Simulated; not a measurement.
## Run report: FeSb, single-point calculation

FeSb (P6₃/mmc, 8 atoms in the cell), computed with DFT PBE, scalar-relativistic, plane waves, PAW, spin-polarised.

The structure derives from an entry of the Crystallography Open Database. Figures and captions count atoms from 1; the log counts them from 0 in places.

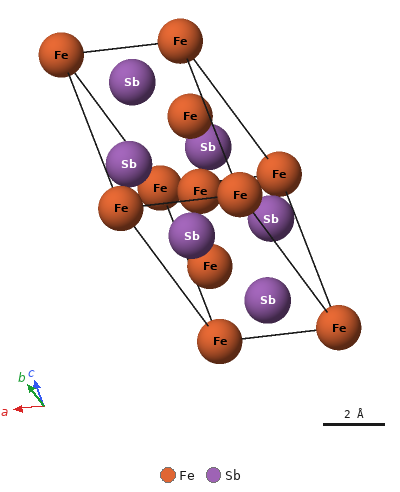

**Figure 1.** The input geometry (spheres-only view of the reduced cell, seen at an oblique angle).

### Input file
```yaml
crystal:
  lattice:
    - [-2.0129389046, 3.4865124553, 5.0036235108]
    - [2.0129389046, -3.4865124553, 5.0036235108]
    - [2.0129389046, 3.4865124553, -5.0036235108]
  atoms:
    - { symbol: Fe, position: [0.0, 0.0, 0.0], spin: 2.5 }
    - { symbol: Fe, position: [0.25, 0.25, 0.0], spin: 2.5 }
    - { symbol: Sb, position: [0.4583333333, 0.125, 0.3333333333] }
    - { symbol: Sb, position: [0.5416666667, 0.875, 0.6666666667] }
    - { symbol: Fe, position: [0.5, 0.5, 0.0], spin: 2.5 }
    - { symbol: Fe, position: [0.75, 0.75, 0.0], spin: 2.5 }
    - { symbol: Sb, position: [0.9583333333, 0.625, 0.3333333333] }
    - { symbol: Sb, position: [1.0416666667, 1.375, 0.6666666667] }
basis:
  ecutwfc: 420
  ecutrho_ratio: 4
kpoints:
  mp_grid: { grid: [10, 10, 10] }
hamiltonian:
  xc: pbe
scf:
  occupations: { method: gaussian, width: 0.05 }
  lower_state_search: "off"
output:
  forces: true
  stress: true
  eigenvalues: true
  populations: true
magnetization:
  spin_polarized: true
```

Hardware: 2 threads of Arm Neoverse V2, 24 GiB of memory available, shared host.

Run as:
```bash
dft run input.yaml --threads 2 --pin off --max-ram 5120MiB --backend cpu --events-out ev --progress --plain --runs-dir out
```

### Output
```
Engine: dft, aarch64-unknown-linux-gnu
Pseudopotentials: kind: paw
Pseudopotential: Fe, paw, valence charge 16, recommended cutoff 420 eV (normal), Fe.paw
Pseudopotential: Sb, paw, valence charge 15, recommended cutoff 420 eV (normal), Sb.paw
Functional definition: PBE
  parameter kappa = 0.804
  parameter beta = 0.06672455060314922
  exchange = pbe_x(kappa = kappa, mu = beta*pi^2/3)
  correlation = pbe_c(beta = beta)
Crystal: 8 atoms, lattice volume = 140.464 Å³
Basis set: ecut = 420 eV, 2761 PW (Γ), exchange–correlation on 90×90×90 points (8 copies of the dense FFT grid, shifted against one another)
Bands: 81, of which v1, the nominal top of the filled ones, is band 62 counted from 1 (61 counted from 0)
Symmetry: 16 space group operations
Space group: P63/mmc (ITA 194), of the structure as read, at distance tolerance 5.2e-5 Å
Magnetic group: BNS 194.263 (UNI 1493), of the structure as read, at distance tolerance 5.2e-5 Å
k-points: 171 of 1000
Non-local potential: Fe, projectors of the file, l = 0: 3, l = 1: 2, l = 2: 3, l = 3: 1
Non-local potential: Sb, projectors of the file, l = 0: 2, l = 1: 2, l = 2: 2, l = 3: 2
PAW form: soft (Blöchl's): semilocal exchange-correlation on the pseudo side does not see the compensation charge
PAW one-centre angular grid: Fe, 590 points (default); XC on 64 Gauss nodes
PAW one-centre angular grid: Sb, 590 points (default); XC on 64 Gauss nodes
Initial density: superposition of atomic densities (chi_scale 0.1, normalization cell)
Starting moments: Σ|m| = 10 μB on 4 of 8 sites
Initial wavefunctions: pseudopotential atomic-orbital guess
Functional: x = pbe(κ = 0.804, μ = 0.2195149727645171), c = pbe(β = 0.06672455060314922)
SCF iter   1: F=—  HF=-43863.645142 eV  |F-HF|=—  |Δ(HF+E_count)|=         —  Δρ=1.15e-1 (↑2.81e-2 ↓1.15e-1)  dr2=3.42e1  dr2_m=3.70e0  M=5.514 μB ∫|m|=6.503 μB  β_m=0.30  ethr=3.10e-3  ⟨swp⟩=5.6  Hψ=101438  notcnv=0  defer=216
preconditioner: auto → Kerker (q_TF=auto, 2.672 Å⁻¹)  [metal: Δε(μ)=0.002 eV  Ē_g=18.255 eV  σ=0.050 eV  W_gap=0.02  n_scr=46 (ndim 8)  ℏωp=30.1 eV  f_vac=0.000  D(μ)=8.16/eV (n_scr^D=76)]
spin=Collinear: Kerker preconditioning applied to the charge; magnetization (m = ρ↑ − ρ↓) channel mixes plain (no charge-response kernel on spin).
SCF iter   2: F=—  HF=-43860.592054 eV  |F-HF|=—  |Δ(HF+E_count)|=    3.05e0  Δρ=5.54e-2 (↑5.54e-2 ↓2.26e-2)  dr2=3.70e0  dr2_m=8.96e-1  M=6.480 μB ∫|m|=7.507 μB  β_m=0.30  ethr=3.10e-3  ⟨swp⟩=3.0  Hψ=57512  notcnv=0  defer=3469
SCF iter   3: F=—  HF=-43860.133219 eV  |F-HF|=—  |Δ(HF+E_count)|=   4.59e-1  Δρ=2.96e-2 (↑2.96e-2 ↓2.71e-2)  dr2=2.57e0  dr2_m=6.98e-1  M=6.046 μB ∫|m|=7.188 μB  β_m=0.30  ethr=2.99e-3  ⟨swp⟩=2.1  Hψ=38104  notcnv=0  defer=3406
SCF iter   4: F=—  HF=-43859.565656 eV  |F-HF|=—  |Δ(HF+E_count)|=   5.68e-1  Δρ=1.27e-2 (↑1.27e-2 ↓8.74e-3)  dr2=2.19e-1  dr2_m=1.01e-1  M=6.514 μB ∫|m|=7.632 μB  β_m=1.00  ethr=2.07e-3  ⟨swp⟩=2.8  Hψ=42094  notcnv=0  defer=3406
SCF iter   5: F=—  HF=-43859.585042 eV  |F-HF|=—  |Δ(HF+E_count)|=   1.94e-2  Δρ=5.98e-3 (↑5.98e-3 ↓3.38e-3)  dr2=6.83e-2  dr2_m=1.41e-2  M=6.248 μB ∫|m|=7.538 μB  β_m=0.30  ethr=1.76e-4  ⟨swp⟩=3.0  Hψ=50105  notcnv=0  defer=3364
SCF iter   6: F=—  HF=-43859.574917 eV  |F-HF|=—  |Δ(HF+E_count)|=   1.01e-2  Δρ=6.25e-3 (↑4.60e-3 ↓6.25e-3)  dr2=8.01e-3  dr2_m=3.50e-2  M=6.067 μB ∫|m|=7.381 μB  β_m=0.30  ethr=5.51e-5  ⟨swp⟩=2.4  Hψ=40847  notcnv=0  defer=3364
Mixer restart at iter 6: flushing history
spin-set hold released at iteration 6 (site moments contracting): the magnetisation degrees of freedom join the quasi-Newton model from the next iteration; the mixer history was flushed
SCF iter   7: F=—  HF=-43859.584674 eV  |F-HF|=—  |Δ(HF+E_count)|=   9.76e-3  Δρ=6.39e-3 (↑4.97e-3 ↓6.39e-3)  dr2=5.99e-3  dr2_m=3.99e-2  M=5.959 μB ∫|m|=7.276 μB  β_m=0.34  ethr=6.46e-6  ⟨swp⟩=2.0  Hψ=29011  notcnv=0  defer=3364
SCF iter   8: F=—  HF=-43859.613052 eV  |F-HF|=—  |Δ(HF+E_count)|=   2.84e-2  Δρ=4.61e-3 (↑4.61e-3 ↓4.53e-3)  dr2=1.89e-3  dr2_m=2.63e-2  M=5.665 μB ∫|m|=6.945 μB  β_m=0.81  ethr=4.83e-6  ⟨swp⟩=2.0  Hψ=47612  notcnv=0  defer=3364
SCF iter   9: F=—  HF=-43859.634389 eV  |F-HF|=—  |Δ(HF+E_count)|=   2.13e-2  Δρ=3.75e-3 (↑1.79e-3 ↓3.75e-3)  dr2=3.67e-2  dr2_m=1.40e-3  M=5.257 μB ∫|m|=6.418 μB  β_m=0.60  ethr=1.52e-6  ⟨swp⟩=2.7  Hψ=50770  notcnv=0  defer=3364
SCF iter  10: F=—  HF=-43859.630051 eV  |F-HF|=—  |Δ(HF+E_count)|=   4.34e-3  Δρ=1.42e-3 (↑1.42e-3 ↓6.50e-4)  dr2=4.37e-3  dr2_m=2.57e-4  M=5.246 μB ∫|m|=6.393 μB  β_m=0.63  ethr=1.52e-6  ⟨swp⟩=2.2  Hψ=50981  notcnv=0  defer=3381
SCF iter  11: F=—  HF=-43859.629963 eV  |F-HF|=—  |Δ(HF+E_count)|=   8.84e-5  Δρ=6.69e-4 (↑6.69e-4 ↓2.27e-4)  dr2=8.12e-4  dr2_m=8.66e-5  M=5.221 μB ∫|m|=6.354 μB  β_m=0.76  ethr=1.52e-6  ⟨swp⟩=1.5  Hψ=30552  notcnv=0  defer=3365
SCF iter  12: F=—  HF=-43859.629987 eV  |F-HF|=—  |Δ(HF+E_count)|=   2.46e-5  Δρ=1.53e-4 (↑7.26e-5 ↓1.53e-4)  dr2=1.54e-5  dr2_m=1.45e-5  M=5.186 μB ∫|m|=6.304 μB  β_m=0.88  ethr=6.55e-7  ⟨swp⟩=1.5  Hψ=27298  notcnv=0  defer=3365
SCF iter  13: F=—  HF=-43859.629964 eV  |F-HF|=—  |Δ(HF+E_count)|=   2.32e-5  Δρ=6.51e-5 (↑2.11e-5 ↓6.51e-5)  dr2=4.46e-6  dr2_m=1.37e-6  M=5.174 μB ∫|m|=6.288 μB  β_m=0.91  ethr=1.24e-8  ⟨swp⟩=2.0  Hψ=40659  notcnv=0  defer=3364
SCF iter  14: F=—  HF=-43859.629966 eV  |F-HF|=—  |Δ(HF+E_count)|=   1.70e-6  Δρ=4.71e-5 (↑1.91e-5 ↓4.71e-5)  dr2=5.84e-6  dr2_m=2.85e-7  M=5.169 μB ∫|m|=6.282 μB  β_m=0.96  ethr=3.60e-9  ⟨swp⟩=2.0  Hψ=38678  notcnv=0  defer=3364
SCF iter  15: F=—  HF=-43859.629966 eV  |F-HF|=—  |Δ(HF+E_count)|=   6.92e-8  Δρ=3.14e-5 (↑1.27e-5 ↓3.14e-5)  dr2=2.52e-6  dr2_m=1.33e-7  M=5.169 μB ∫|m|=6.282 μB  β_m=0.90  ethr=3.60e-9  ⟨swp⟩=1.0  Hψ=24410  notcnv=0  defer=3364
SCF iter  16: F=—  HF=-43859.629966 eV  |F-HF|=—  |Δ(HF+E_count)|=   1.51e-7  Δρ=9.23e-6 (↑1.95e-6 ↓9.23e-6)  dr2=1.33e-7  dr2_m=2.24e-8  M=5.170 μB ∫|m|=6.283 μB  β_m=0.83  ethr=2.03e-9  ⟨swp⟩=1.8  Hψ=27638  notcnv=0  defer=3364
SCF iter  17: F=-43859.629966 eV  HF=-43859.629966 eV  |F-HF|=4.18e-9  |Δ(HF+E_count)|=   2.20e-9  Δρ=1.74e-6 (↑1.09e-6 ↓1.74e-6)  dr2=7.16e-9  dr2_m=6.68e-10  M=5.170 μB ∫|m|=6.284 μB  ethr=8.06e-11  ⟨swp⟩=10.3  Hψ=121476  notcnv=0
SCF 1 converged in 17 iterations: F = -43859.629966 eV  dr2 = 7.16e-9
  greatest PAW one-centre occupation: 1.002 electrons in one spin orbital (limit 2), on the Fe atom at site 5 (counted from 0), in its partial waves of l = 1
```

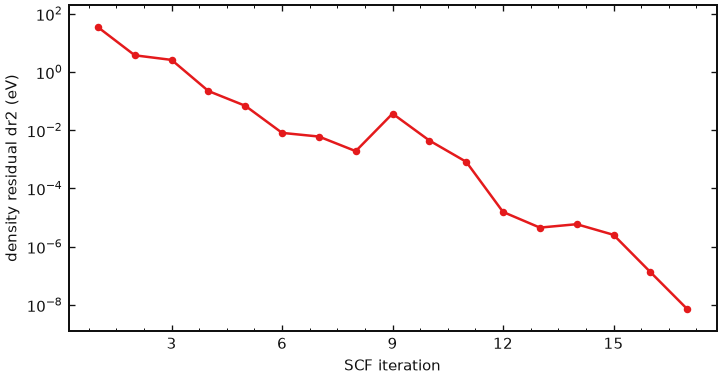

**Figure 2.** Convergence of the self-consistent field: density residual dr2 against the SCF iteration. The residual comes down, with one marked jump up, by a factor of about 20, at step 9.

```
SCF converged after 17 iterations
Magnetization: 5.1704 μB (64.5852 up, 59.4148 down)
Absolute magnetization: 6.2862 μB (∫|ρ↑−ρ↓|, with the PAW one-centre terms)
Spin contamination: 0.1874 ħ² per cell (⟨S²⟩ above its minimum at these occupations)
Per-site moments (μB) at R_I (Å): [(1.39994710684279, 1.0319973491025), (1.39994710684279, 1.0319973491025), (-0.059444720519957694, 1.0888226073218008), (-0.05944472051995747, 1.088822607321801), (1.3999471068427898, 1.0319973491024999), (1.39994710684279, 1.0319973491024999), (-0.05944472051995756, 1.088822607321801), (-0.05944472051995775, 1.0888226073218008)]
Free energy (F): -43859.629966 eV
Harris-Foulkes:  -43859.629966 eV  (|F-HF|=4.18e-9)
Internal energy: -43859.616789 eV  (E = F + TS)
E sigma→0 (E₀):  -43859.623378 eV
Entropy (-TS):   -0.013176 eV (-1.647 meV/atom)
Fermi energy:    14.988522 eV
--- Per-component energies (eV) ---
  E_band       = -1434.714741
  E_kinetic    = 2249.618052
  E_local      = -15656.174974  (includes V_loc(G=0)·N_el)
  E_nonlocal   = 2333.903001
  E_hartree    = 6916.708274
  E_xc         = -1028.712450
  E_vxc        = -997.517823  (∫ρ·V_xc dr)
  E_paw        = -23780.469753  (= ΣΔE_a)
  E_vpaw       = -3197.955725  (= ΣTr[D̂ρ^β])
  E_aug_tail   = 0.003201  (compensation charges beyond the density's cutoff)
  E_ewald      = -14894.492142
  E_smearing   = -0.013176  (= −TS)
  E_closure    = 0.000000  (closes the sum)
  Σ components = -43859.629966   (vs F -43859.629966, Δ=0.00e0)
--- Forces (eV/Å), atoms counted from 1 ---
  atom   1  Fe     0.00000000     0.00000000     0.00000000
  atom   2  Fe     0.00000000     0.00000000     0.00000000
  atom   3  Sb    -0.00000000    -0.00404966     0.00000000
  atom   4  Sb    -0.00000000     0.00404966     0.00000000
  atom   5  Fe     0.00000000     0.00000000     0.00000000
  atom   6  Fe     0.00000000     0.00000000     0.00000000
  atom   7  Sb    -0.00000000    -0.00404966     0.00000000
  atom   8  Sb    -0.00000000     0.00404966     0.00000000
  max |Σ_I F_I| component: 2.08e-17 eV/Å
--- Stress (GPa, compression-positive) ---
       -0.146293       0.000000       0.000000
        0.000000      -0.129686      -0.000000
        0.000000       0.000000      -0.021553
  P = ⅓ Tr σ = -0.0992 GPa (-0.992 kbar)
--- Band table (eV; the first three rows and the last of 342) ---
  k-point 0 ↑: bands = ["-72.3657", "-72.3515", "-72.3515", "-72.3374", "-38.7897", "-38.6697", "-38.6697", "-38.5487", "-38.3371", "-38.3368", "-38.3250", "-38.3250", "-38.3244", "-38.3244", "-38.3111", "-38.3109", "-13.9997", "-13.9996", "-13.9872", "-13.9872", "-13.9823", "-13.9714", "-13.9714", "-13.9614", "-13.9518", "-13.9518", "-13.9361", "-13.9360", "-13.9123", "-13.9123", "-13.9102", "-13.9102", "-13.9100", "-13.9100", "-13.8972", "-13.8972", "2.4575", "5.4464", "5.4464", "7.1705", "9.0696", "9.0696", "9.3305", "11.1156", "11.1156", "11.8199", "11.8199", "11.9894", "12.5067", "12.5069", "12.6376", "12.6376", "13.4076", "13.4076", "13.5272", "13.5272", "13.6255", "13.6255", "13.6475", "13.6475", "14.1574", "14.1577", "15.6172", "15.6172", "15.6733", "15.6734", "16.0958", "17.2583", "17.2583", "18.0184", "18.0397", "18.0399", "19.1396", "20.8237", "21.0363", "21.0363", "21.6147", "21.6149", "23.4764", "23.4764", "23.5358"]
  k-point 1 ↑: bands = ["-72.3657", "-72.3515", "-72.3515", "-72.3374", "-38.7897", "-38.6697", "-38.6697", "-38.5487", "-38.3372", "-38.3369", "-38.3249", "-38.3249", "-38.3244", "-38.3244", "-38.3112", "-38.3109", "-14.0001", "-13.9984", "-13.9871", "-13.9871", "-13.9819", "-13.9715", "-13.9715", "-13.9619", "-13.9514", "-13.9514", "-13.9381", "-13.9355", "-13.9123", "-13.9121", "-13.9095", "-13.9095", "-13.9090", "-13.9081", "-13.8983", "-13.8983", "2.5773", "5.4250", "5.4250", "7.1090", "9.2333", "9.2333", "9.4680", "11.1431", "11.1653", "11.6155", "11.6155", "11.9418", "12.3769", "12.4554", "12.6434", "12.6434", "13.3326", "13.3326", "13.4328", "13.5543", "13.6232", "13.6232", "13.7474", "13.7474", "14.1512", "14.1584", "14.9541", "15.1634", "15.1634", "15.3539", "16.0291", "17.2886", "18.0348", "18.0348", "18.3313", "18.9977", "19.2547", "21.0883", "21.1155", "21.1155", "21.7245", "21.8435", "22.7781", "22.9846", "23.5452"]
  k-point 2 ↑: bands = ["-72.3657", "-72.3515", "-72.3515", "-72.3374", "-38.7896", "-38.6697", "-38.6697", "-38.5487", "-38.3375", "-38.3369", "-38.3249", "-38.3249", "-38.3245", "-38.3245", "-38.3114", "-38.3110", "-14.0015", "-13.9956", "-13.9870", "-13.9870", "-13.9806", "-13.9718", "-13.9718", "-13.9630", "-13.9507", "-13.9507", "-13.9430", "-13.9342", "-13.9126", "-13.9106", "-13.9077", "-13.9077", "-13.9063", "-13.9042", "-13.9007", "-13.9007", "2.9308", "5.3918", "5.3918", "6.9170", "9.5741", "9.5741", "9.8721", "11.1178", "11.2004", "11.2004", "11.2189", "11.7421", "12.1759", "12.3346", "12.6494", "12.6494", "13.1933", "13.2624", "13.2624", "13.6205", "13.6205", "13.6270", "13.8829", "13.8829", "13.9749", "14.1365", "14.1611", "14.7169", "14.7246", "14.7246", "15.7986", "16.7375", "18.4626", "18.8475", "19.0462", "19.0462", "19.7539", "21.2188", "21.5752", "21.5752", "22.0699", "22.1557", "22.5444", "22.5872", "23.4619"]
  k-point 170 ↓: bands = ["-70.7766", "-70.7618", "-70.7618", "-70.7469", "-37.0565", "-36.9273", "-36.9273", "-36.8819", "-36.8804", "-36.8665", "-36.8665", "-36.8665", "-36.8665", "-36.8538", "-36.8532", "-36.7961", "-14.0192", "-14.0074", "-13.9960", "-13.9904", "-13.9904", "-13.9902", "-13.9902", "-13.9887", "-13.9887", "-13.9820", "-13.9648", "-13.9453", "-13.9330", "-13.9255", "-13.9233", "-13.9233", "-13.9232", "-13.9232", "-13.9197", "-13.9154", "3.8761", "3.8761", "4.7088", "5.4821", "9.6408", "12.1943", "12.2374", "12.3930", "12.3976", "12.5044", "12.7131", "12.7131", "12.7132", "12.7132", "12.7369", "13.2183", "13.2183", "14.1565", "14.5110", "14.5492", "14.5492", "14.5494", "14.5494", "14.9717", "15.0442", "15.8444", "15.8444", "15.8878", "15.9840", "16.3949", "17.9623", "18.1299", "18.1299", "18.1300", "18.1300", "19.5568", "20.0882", "20.8309", "20.9580", "20.9667", "20.9667", "21.3174", "21.3174", "21.3177", "21.3177"]
--- Löwdin populations: 8 sites ---
  site symbol       q [e]    m [muB]
     0     Fe     15.7768     1.4356
     1     Fe     15.7768     1.4356
     2     Sb     15.0002    -0.1227
     3     Sb     15.0002    -0.1227
     4     Fe     15.7768     1.4356
     5     Fe     15.7768     1.4356
     6     Sb     15.0002    -0.1227
     7     Sb     15.0002    -0.1227
  spilling = 0.007192 (of n_electrons = 124.000000)
```

### File populations.tsv
```
# site	symbol	l	j	q_up	q_dn
# orbitals = lowdin
# n_electrons = 124.000000
# spilling = 0.007192
0	Fe	0_3S	-	0.991156	0.991609
0	Fe	0_4S	-	0.329347	0.320606
0	Fe	1_3P	-	2.997696	2.997687
0	Fe	2_3D	-	4.287991	2.860737
1	Fe	0_3S	-	0.991156	0.991609
1	Fe	0_4S	-	0.329347	0.320606
1	Fe	1_3P	-	2.997696	2.997687
1	Fe	2_3D	-	4.287991	2.860737
2	Sb	0_5S	-	0.830269	0.824551
2	Sb	1_5P	-	1.610055	1.738933
2	Sb	2_4D	-	4.998460	4.997956
3	Sb	0_5S	-	0.830269	0.824551
3	Sb	1_5P	-	1.610055	1.738933
3	Sb	2_4D	-	4.998460	4.997956
4	Fe	0_3S	-	0.991156	0.991609
4	Fe	0_4S	-	0.329347	0.320606
4	Fe	1_3P	-	2.997696	2.997687
4	Fe	2_3D	-	4.287991	2.860737
5	Fe	0_3S	-	0.991156	0.991609
5	Fe	0_4S	-	0.329347	0.320606
5	Fe	1_3P	-	2.997696	2.997687
5	Fe	2_3D	-	4.287991	2.860737
6	Sb	0_5S	-	0.830269	0.824551
6	Sb	1_5P	-	1.610055	1.738933
6	Sb	2_4D	-	4.998460	4.997956
7	Sb	0_5S	-	0.830269	0.824551
7	Sb	1_5P	-	1.610055	1.738933
7	Sb	2_4D	-	4.998460	4.997956
```

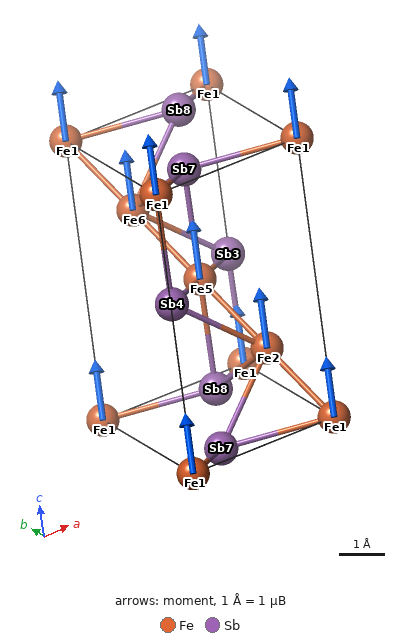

**Figure 3.** Magnetic moments of the sites as blue arrows (ball-and-stick view of the reduced cell, seen slightly off an axis; atoms are numbered from 1 in the order of the input); small moments hardly show. The run is collinear, so the axis drawn is arbitrary. Site moments: all 4 Fe atoms (1.40 μB); all 4 Sb atoms (−0.06 μB). They are counted near the atoms and needn't add up to the moment of the cell.

### Summary

- outcome: converged
- space group (tolerance 0.01 Å): P6₃/mmc (194)
- electrons treated: 124
- free energy: −43859.6300 eV
- Fermi energy: 14.989 eV
- gap on the k-point mesh: none (metallic)
- net moment of the cell: 5.17 μB
- integrated absolute moment: 6.29 μB
- pressure: −0.10 GPa
- largest force (length of the vector): 0.004 eV/Å
- wall time: 3.6 min (CPU time 6.9 min)
- peak memory: 2.3 GiB
